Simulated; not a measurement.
# EuO: which magnetic order is lowest

Wanted: the moments of EuO and the energy of each order that was tried.

Program: an electronic-structure code. Level of theory: PBEsol with U = 6 eV on Eu f; plane-wave spin-polarised DFT, collinear, default PAW files, self-consistent single point. Results are calculated unless marked as measured.

### 1. Set-up

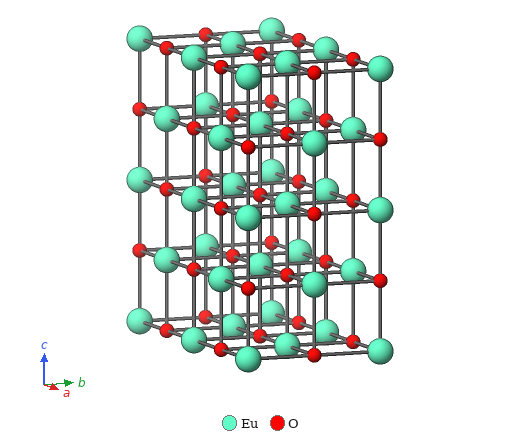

Start, viewed slightly off an axis; europium green, oxygen red. 2×1×2 cells are drawn. This picture shows the conventional cell, with its axes. Some periodic images of atoms are drawn too.

### 2. Run 1 (ferro +)

The density is converged from the given moments; the state reached depends on that start.

All moments start parallel, the simplest order.

input.yaml

```yaml
crystal:
  lattice:
    - [0.0, 2.57195, 2.57195]
    - [2.57195, 0.0, 2.57195]
    - [2.57195, 2.57195, 0.0]
  atoms:
    - { symbol: Eu, position: [0.0, 0.0, 0.0], spin: 7.0 }
    - { symbol: O, position: [0.5, 0.5, 0.5] }
magnetization:
  spin_polarized: true
kpoints:
  mp_grid: { grid: [10, 10, 10] }
hamiltonian:
  xc: pbesol
  hubbard:
    sites: [{ species: Eu, l: f, u_eff: 6.0 }]
    projectors: ortho-atomic
scf:
  occupations: { method: fermi_dirac, width: 0.1 }
  lower_state_search: "off"
checkpoint:
  write: ground.run
  compress: false
  write_wavefunctions: false
  write_every: 100000
```

Started as:

```
$ dft run input.yaml --threads 4 --pin off --max-ram 8192MiB --backend cpu --events-out ev --progress --plain --runs-dir out
```

Numbers of over 12 decimals in the logs are rounded to 6 here.

The program printed:

```text
Engine: dft, x86_64-unknown-linux-gnu
Pseudopotentials: kind: paw
Pseudopotential: Eu, paw, valence charge 17, recommended cutoff 420 eV (normal), Eu.paw
Pseudopotential: O, paw, valence charge 6, recommended cutoff 420 eV (normal), O.paw
Functional definition: PBEsol
  exchange = pbesol_x
  correlation = pbesol_c
Crystal: 2 atoms, lattice volume = 34.027 Å³
Basis set: ecut = 420 eV, 645 PW (Γ)
Bands: 19, of which v1, the nominal top of the filled ones, is band 12 counted from 1 (11 counted from 0)
Symmetry: 48 space group operations
Space group: Fm-3m (ITA 225), of the structure as read, at distance tolerance 3.2e-5 Å
Magnetic group: BNS 225.116 (UNI 1618), of the structure as read, at distance tolerance 3.2e-5 Å
k-points: 47 of 1000
Non-local potential: Eu, projectors of the file, l = 0: 3, l = 1: 2, l = 2: 2, l = 3: 3
Non-local potential: O, projectors of the file, l = 0: 2, l = 1: 2, l = 2: 1
PAW form: soft (Blöchl's): semilocal exchange-correlation on the pseudo side does not see the compensation charge
PAW frozen core: Eu, regenerated for the run's functional, and the local potential with it (the file was generated under x = pbe(κ = 0.804, μ = 0.219515), c = pbe(β = 0.066725))
PAW frozen core: O, regenerated for the run's functional, and the local potential with it (the file was generated under x = pbe(κ = 0.804, μ = 0.219515), c = pbe(β = 0.066725))
PAW one-centre angular grid: Eu, 590 points (default); XC on 64 Gauss nodes
PAW one-centre angular grid: O, 110 points (default); XC on 64 Gauss nodes
Initial density: superposition of atomic densities (chi_scale 0.1, normalization cell)
Starting moments: Σ|m| = 7 μB on 1 of 2 sites
Initial wavefunctions: pseudopotential atomic-orbital guess
Functional: x = pbesol(κ = 0.804, μ = 0.123457), c = pbesol(β = 0.046)
SCF iter   1: F=—  HF=-9226.945802 eV  |F-HF|=—  |Δ(HF+E_count)|=         —  Δρ=3.51e-1 (↑3.51e-1 ↓2.73e-1)  dr2=6.36e0  dr2_m=2.94e1  M=7.000 μB ∫|m|=7.216 μB  β_m=1.00  ethr=3.10e-3  ⟨swp⟩=5.2  Hψ=7241  notcnv=0
preconditioner: auto → none  [insulator: Δε(μ)=1.664 eV  Ē_g=14.776 eV  σ=0.100 eV  W_gap=1.00  n_scr=14 (ndim 8)  ℏωp=29.2 eV  f_vac=0.000  D(μ)=0.00/eV (n_scr^D=0)  ε∞_Penn≈4.9]
SCF iter   2: F=—  HF=-9219.458815 eV  |F-HF|=—  |Δ(HF+E_count)|=    7.49e0  Δρ=4.96e-2 (↑4.96e-2 ↓3.07e-2)  dr2=3.78e-1  dr2_m=3.59e-1  M=7.000 μB ∫|m|=7.226 μB  β_m=1.00  ethr=3.10e-3  ⟨swp⟩=3.1  Hψ=5153  notcnv=0  defer=96
SCF iter   3: F=—  HF=-9222.016995 eV  |F-HF|=—  |Δ(HF+E_count)|=    2.56e0  Δρ=1.72e-2 (↑1.72e-2 ↓1.07e-2)  dr2=1.35e-1  dr2_m=1.39e-2  M=7.000 μB ∫|m|=7.210 μB  β_m=1.00  ethr=1.64e-3  ⟨swp⟩=3.5  Hψ=3938  notcnv=0  defer=100
SCF iter   4: F=—  HF=-9225.166105 eV  |F-HF|=—  |Δ(HF+E_count)|=    3.15e0  Δρ=7.38e-3 (↑7.15e-3 ↓7.38e-3)  dr2=1.40e-2  dr2_m=9.16e-3  M=7.000 μB ∫|m|=7.211 μB  β_m=0.30  ethr=5.86e-4  ⟨swp⟩=3.0  Hψ=4067  notcnv=0  defer=108
Mixer restart at iter 4: flushing history
spin-set hold released at iteration 4 (site moments contracting): the magnetisation degrees of freedom join the quasi-Newton model from the next iteration; the mixer history was flushed
SCF iter   5: F=—  HF=-9226.650764 eV  |F-HF|=—  |Δ(HF+E_count)|=    1.48e0  Δρ=8.26e-3 (↑4.78e-3 ↓8.26e-3)  dr2=1.46e-2  dr2_m=8.83e-3  M=7.000 μB ∫|m|=7.205 μB  β_m=0.65  ethr=6.09e-5  ⟨swp⟩=2.4  Hψ=3740  notcnv=0  defer=118
SCF iter   6: F=—  HF=-9228.001140 eV  |F-HF|=—  |Δ(HF+E_count)|=    1.35e0  Δρ=2.19e-2 (↑2.19e-2 ↓5.26e-3)  dr2=1.50e-1  dr2_m=3.42e-2  M=7.000 μB ∫|m|=7.203 μB  β_m=0.48  ethr=6.09e-5  ⟨swp⟩=4.5  Hψ=5416  notcnv=0  defer=147
SCF iter   7: F=—  HF=-9227.951704 eV  |F-HF|=—  |Δ(HF+E_count)|=   4.94e-2  Δρ=3.40e-3 (↑3.40e-3 ↓2.44e-3)  dr2=4.54e-4  dr2_m=2.59e-3  M=7.000 μB ∫|m|=7.202 μB  β_m=0.64  ethr=6.09e-5  ⟨swp⟩=3.0  Hψ=4177  notcnv=0  defer=144
SCF iter   8: F=—  HF=-9227.954545 eV  |F-HF|=—  |Δ(HF+E_count)|=   2.84e-3  Δρ=1.55e-3 (↑1.55e-3 ↓1.07e-3)  dr2=6.56e-4  dr2_m=3.96e-4  M=7.000 μB ∫|m|=7.203 μB  β_m=0.66  ethr=1.97e-6  ⟨swp⟩=2.5  Hψ=3040  notcnv=0  defer=130
SCF iter   9: F=—  HF=-9227.954783 eV  |F-HF|=—  |Δ(HF+E_count)|=   2.38e-4  Δρ=1.06e-3 (↑1.06e-3 ↓1.00e-3)  dr2=1.33e-3  dr2_m=1.64e-5  M=7.000 μB ∫|m|=7.206 μB  β_m=0.47  ethr=1.97e-6  ⟨swp⟩=2.5  Hψ=3081  notcnv=0  defer=130
SCF iter  10: F=—  HF=-9227.954536 eV  |F-HF|=—  |Δ(HF+E_count)|=   2.46e-4  Δρ=3.41e-4 (↑3.41e-4 ↓3.21e-4)  dr2=1.24e-4  dr2_m=4.48e-6  M=7.000 μB ∫|m|=7.205 μB  β_m=0.69  ethr=1.97e-6  ⟨swp⟩=2.2  Hψ=2415  notcnv=0  defer=130
SCF iter  11: F=—  HF=-9227.954516 eV  |F-HF|=—  |Δ(HF+E_count)|=   2.09e-5  Δρ=6.91e-5 (↑6.91e-5 ↓4.65e-5)  dr2=3.28e-6  dr2_m=2.62e-7  M=7.000 μB ∫|m|=7.205 μB  β_m=0.84  ethr=5.38e-7  ⟨swp⟩=2.3  Hψ=2112  notcnv=0  defer=130
SCF iter  12: F=—  HF=-9227.954516 eV  |F-HF|=—  |Δ(HF+E_count)|=   7.72e-8  Δρ=1.11e-5 (↑1.11e-5 ↓3.45e-6)  dr2=2.92e-8  dr2_m=1.30e-8  M=7.000 μB ∫|m|=7.205 μB  β_m=0.92  ethr=4.35e-10  ⟨swp⟩=7.1  Hψ=9376  notcnv=0
SCF iter  13: F=-9227.954516 eV  HF=-9227.954516 eV  |F-HF|=2.89e-10  |Δ(HF+E_count)|=   4.95e-9  Δρ=1.39e-6 (↑1.39e-6 ↓4.63e-7)  dr2=4.57e-10  dr2_m=2.48e-10  M=7.000 μB ∫|m|=7.205 μB  ethr=1.27e-10  ⟨swp⟩=1.7  Hψ=4429  notcnv=0
SCF 1 converged in 13 iterations: F = -9227.954516 eV  dr2 = 4.57e-10
  greatest PAW one-centre occupation: 1.000 electrons in one spin orbital (limit 2), on the Eu atom at site 0 (counted from 0), in its partial waves of l = 0
SCF converged after 13 iterations
Magnetization: 7.0000 μB (15.0000 up, 8.0000 down)
Absolute magnetization: 7.2052 μB (∫|ρ↑−ρ↓|, with the PAW one-centre terms)
Spin contamination: 0.0145 ħ² per cell (⟨S²⟩ above its minimum at these occupations)
Per-site moments (μB) at R_I (Å): [(6.754249, 1.060929), (-0.089114, 1.060929)]
Free energy (F): -9227.954516 eV
Harris-Foulkes:  -9227.954516 eV  (|F-HF|=2.89e-10)
Internal energy: -9227.951461 eV  (E = F + TS)
E sigma→0 (E₀):  -9227.952989 eV
Entropy (-TS):   -0.003054 eV (-1.527 meV/atom)
Fermi energy:    12.841369 eV
--- Per-component energies (eV) ---
  E_band       = 51.374192
  E_kinetic    = 526.246418
  E_local      = -1968.507992  (includes V_loc(G=0)·N_el)
  E_nonlocal   = 530.285653
  E_hartree    = 771.898945
  E_xc         = -249.476606
  E_vxc        = -296.830117  (∫ρ·V_xc dr)
  E_hubbard    = 0.279954  (on-site DFT+U / exact-exchange correction)
  E_vhub       = -20.270499  (the Hubbard potential's part of the band-sum identity)
  E_paw        = -6442.507434  (= ΣΔE_a)
  E_vpaw       = -263.349527  (= ΣTr[D̂ρ^β])
  E_aug_tail   = 0.002400  (compensation charges beyond the density's cutoff)
  E_ewald      = -2396.794917
  E_core_change = 0.622119  (= ΣΔE_core)
  E_smearing   = -0.003054  (= −TS)
  E_closure    = 0.000000  (closes the sum)
  Σ components = -9227.954516   (vs F -9227.954516, Δ=0.00e0)
Occupation matrices written to <dir>
```

The job ended after 2.1 s (4 threads of Intel Xeon 6975P-C (Granite Rapids), shared host; peak memory 0.37 GiB; 4.1 s of CPU time).

Site moment by atom:

```csv
atom,site moment (μB)
Eu1,6.75
O2,-0.09
```

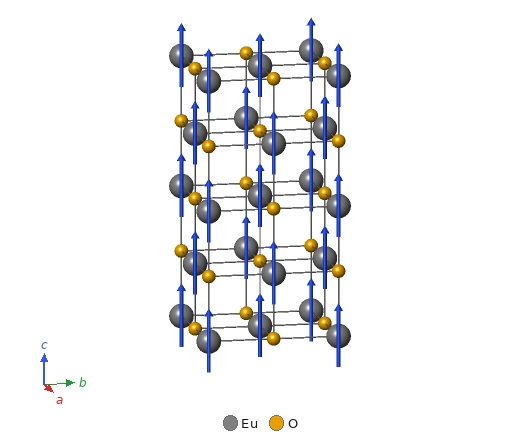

Site moment as arrows, the longest 6.75 μB. Up and down stand for the sign. Arrows give size and sign along the axis of quantisation, drawn up and down the page. 1×1×2 conventional cells are drawn. Some periodic images of atoms are drawn too.

The run ends ferromagnetic, with moments up to 6.75 μB.

### 3. Run 2 (antiferro q=(0,1/2,1/2) +−)

Wavevectors q are in fractions of the reciprocal vectors of the first cell as typed.

Now an order with opposed moments, at the same cutoff and smearing.

This order needs a doubled cell of 4 atoms.

input.yaml, the sections that differ from step 2:

```yaml
crystal:
  lattice:
    - [0.0, 2.57195, 2.57195]
    - [5.1439, 0.0, 5.1439]
    - [5.1439, 2.57195, 2.57195]
  atoms:
    - { symbol: Eu, position: [0.0, 0.0, 0.0], spin: 7.0 }
    - { symbol: Eu, position: [0.0, 0.5, 0.0], spin: -7.0 }
    - { symbol: O, position: [0.5, 0.0, 0.5] }
    - { symbol: O, position: [0.5, 0.5, 0.5] }
kpoints:
  mp_grid: { grid: [10, 5, 10] }
# magnetization, hamiltonian, scf, checkpoint: as in step 2
```

The program printed:

```text
[...]
Crystal: 4 atoms, lattice volume = 68.053 Å³
Basis set: ecut = 420 eV, 1297 PW (Γ)
Bands: 36, of which v1, the nominal top of the filled ones, is band 23 counted from 1 (22 counted from 0)
Symmetry: 16 space group operations
[...]
k-points: 63 of 500
[...]
Starting moments: Σ|m| = 14 μB on 2 of 4 sites
Starting magnetic order: antiferromagnet; a translation exchanges its spin sublattices: spin-degenerate at every k-point
[...]
SCF iter   1: F=—  HF=-18454.240820 eV  |F-HF|=—  |Δ(HF+E_count)|=         —  Δρ=3.15e-1 (↑3.15e-1 ↓3.15e-1)  dr2=1.28e1  dr2_m=5.91e1  M=0.000 μB ∫|m|=14.142 μB  β_m=1.00  ethr=3.10e-3  ⟨swp⟩=5.0  Hψ=8273  notcnv=0  defer=12
[...]
spin=Collinear: Resta preconditioning applied to the charge; magnetization (m = ρ↑ − ρ↓) channel mixes plain (no charge-response kernel on spin).
SCF iter   2: F=—  HF=-18438.730391 eV  |F-HF|=—  |Δ(HF+E_count)|=    1.55e1  Δρ=4.91e-2 (↑4.91e-2 ↓4.91e-2)  dr2=2.52e0  dr2_m=9.79e-1  M=0.000 μB ∫|m|=14.088 μB  β_m=1.00  ethr=3.10e-3  ⟨swp⟩=3.0  Hψ=6384  notcnv=0  defer=434
[...]
SCF iter  15: F=-18455.859712 eV  HF=-18455.859712 eV  |F-HF|=7.38e-9  |Δ(HF+E_count)|=   4.95e-6  Δρ=5.30e-6 (↑5.30e-6 ↓5.30e-6)  dr2=5.14e-9  dr2_m=1.48e-8  M=0.000 μB ∫|m|=14.026 μB  ethr=2.17e-10  ⟨swp⟩=14.3  Hψ=14457  notcnv=0
SCF 1 converged in 15 iterations: F = -18455.859712 eV  dr2 = 5.14e-9
[...]
SCF converged after 15 iterations
Magnetization: 0.0000 μB (23.0000 up, 23.0000 down)
Absolute magnetization: 14.0272 μB (∫|ρ↑−ρ↓|, with the PAW one-centre terms)
[...]
Per-site moments (μB) at R_I (Å): [(6.740549, 1.060929), (-6.740549, 1.060929), (0.030170, 1.060929), (-0.030170, 1.060929)]
Free energy (F): -18455.859712 eV
[...]
Internal energy: -18455.857038 eV  (E = F + TS)
E sigma→0 (E₀):  -18455.858375 eV
Entropy (-TS):   -0.002674 eV (-0.668 meV/atom)
Fermi energy:    12.914458 eV
[...]
Occupation matrices written to <dir>
```

The job ended after 2.8 s (4 threads; peak memory 0.62 GiB).

Site moment by atom:

```csv
atom,site moment (μB)
Eu1,6.74
Eu2,-6.74
O3,0.03
O4,-0.03
```

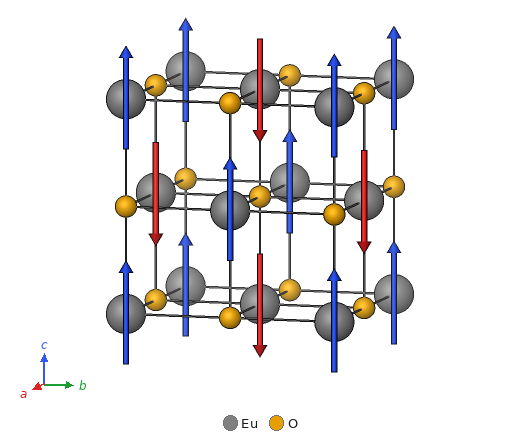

Site moment as arrows, the longest 6.74 μB. Up and down stand for the sign. Arrows give size and sign along the axis of quantisation, drawn up and down the page. The two directions have two colours. Some periodic images of atoms are drawn too.

The run ends antiferromagnetic, with moments up to 6.74 μB, 12.3 meV an atom above the first run in free energy.

### 4. Run 3 (antiferro q=(0,0,1/2) +−)

A self-consistent run from these starting moments shows which magnetic state they lead to.

The cell is doubled to 4 atoms to hold this order.

This run holds the same structure in another cell (b 7.275 → 3.637 Å, c 6.300 → 7.275 Å, α 30.0 → 60.0°, β 54.7 → 60.0°).

input.yaml, the sections that differ from step 3:

```yaml
crystal:
  lattice:
    - [0.0, 2.57195, 2.57195]
    - [2.57195, 0.0, 2.57195]
    - [5.1439, 5.1439, 0.0]
  atoms:
    - { symbol: Eu, position: [0.0, 0.0, 0.0], spin: 7.0 }
    - { symbol: Eu, position: [0.0, 0.0, 0.5], spin: -7.0 }
    - { symbol: O, position: [0.5, 0.5, 0.25] }
    - { symbol: O, position: [0.5, 0.5, 0.75] }
kpoints:
  mp_grid: { grid: [10, 10, 5] }
# magnetization, hamiltonian, scf, checkpoint: as in step 3
```

The program printed:

```text
[...]
Crystal: 4 atoms, lattice volume = 68.053 Å³
Basis set: ecut = 420 eV, 1297 PW (Γ)
Bands: 36, of which v1, the nominal top of the filled ones, is band 23 counted from 1 (22 counted from 0)
Symmetry: 12 space group operations
[...]
k-points: 58 of 500
[...]
Starting moments: Σ|m| = 14 μB on 2 of 4 sites
[...]
Per-site moments (μB) at R_I (Å): [(6.745662, 1.060929), (-6.745662, 1.060929), (3.530765205335468e-16, 1.060929), (-4.4218645949142536e-16, 1.060929)]
Free energy (F): -18455.861885 eV
[...]
Internal energy: -18455.859455 eV  (E = F + TS)
E sigma→0 (E₀):  -18455.860670 eV
Entropy (-TS):   -0.002429 eV (-0.607 meV/atom)
Fermi energy:    12.898510 eV
[...]
Occupation matrices written to <dir>
[key lines of the parts left out:]
SCF converged after 15 iterations
Magnetization: 0.0000 μB (23.0000 up, 23.0000 down)
```

The job ended after 2.3 s (4 threads; peak memory 0.59 GiB).

Site moment by atom:

```csv
atom,site moment (μB)
Eu1,6.75
Eu2,-6.75
O3,0.00
O4,0.00
```

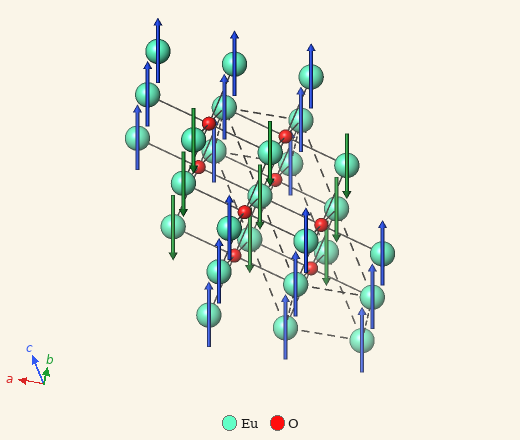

Site moment as arrows, the longest 6.75 μB. Up and down stand for the sign. Arrows give size and sign along the axis of quantisation, drawn up and down the page. The two directions have two colours. Bonds to atoms that aren't drawn are left out. 2×2×1 cells are drawn. Some periodic images of atoms are drawn too.

The run ends antiferromagnetic, with moments up to 6.75 μB, 11.8 meV an atom above the first run in free energy.

### 5. Ranking

Lowest of the starts tried; no proof of the ground state. Ranking, by row:

```csv
typed order,final state,order kept,energy over the lowest (meV an atom),energy (meV a magnetic atom),largest moment (μB),net moment (μB a cell),atoms
ferro +,ferromagnetic,yes,0,0,6.754,7,2
"antiferro q=(0,0,1/2) +-",antiferromagnetic,yes,11.79,23.57,6.746,0,4
"antiferro q=(0,1/2,1/2) +-",antiferromagnetic,yes,12.33,24.66,6.741,0,4
```

### 6. Do the couplings give these energies?

Couplings from a run on the lowest state (constrained moments), the nearest shells, then any above a tenth of the largest J:

```csv
pair,distance (Å),mean J (meV),range within the shell (meV)
Eu–Eu,3.64,1.51,0
Eu–Eu,5.14,0.421,0
Eu–Eu,6.30,0.0181,0
Eu–Eu,7.27,0.0173,0
Eu–Eu,8.13,0.0174,0
Eu–Eu,8.91,4.3e-4,0
Eu–Eu,9.62,0.00168,0
Eu–Eu,10.29,0.00655,0
```

With E = −Σ J e·e over ordered pairs, summed pair by pair out to 10.91 Å, the orders cost (meV a magnetic atom):

```csv
typed order,self-consistent,from the couplings
ferro +,0.0,0.0
"antiferro q=(0,0,1/2) +-",23.6,24.2
"antiferro q=(0,1/2,1/2) +-",24.7,25.5
```

### 7. Results

* lowest state found: ferromagnetic (typed ferro +)
* largest site moment in that state: 6.75 μB
* net moment a cell in that state: 7 μB
* next state: antiferromagnetic, 23.6 meV a magnetic atom higher

**Reading.** Of the runs that finished, the ferromagnetic state from the start «ferro +» lies lowest, with moments up to 6.75 μB, 24 meV a magnetic atom below the next, an antiferromagnetic state. The moments on Eu change by no more than 1 % between the orders, so they keep their size. The couplings rank the orders as the self-consistent runs do; the largest miss is 0.793 meV, on an order at 24.7 meV.

To bear in mind: Only 3 distinct end states were reached, which is no proof of the ground state: further patterns and wavevectors are not in the ranking. The cell is a database entry; whether it is the phase that this substance takes at low temperature was not checked, so the results belong to this structure alone. The program's own search for lower states was off in the run that this rests on. The 4f shell is half filled, so it carries no orbital moment to first order.

[Logs and program files are shortened in this print: banners, set-up blocks, solver, clock and traceback lines can be left out without a mark of their own.]

[Logs are printed without paths, hosts, clocks, repeated set-up lines and the standing remarks that a program may print on its own settings, such as how far it seeks lower states.]

[Hosts, paths, dates, database ids (printed as entryN), source tags and the programs' standing remarks are cut or masked in the printed files.]

[Where a cell is said to come from a database of computed structures, the database is the Materials Project.]
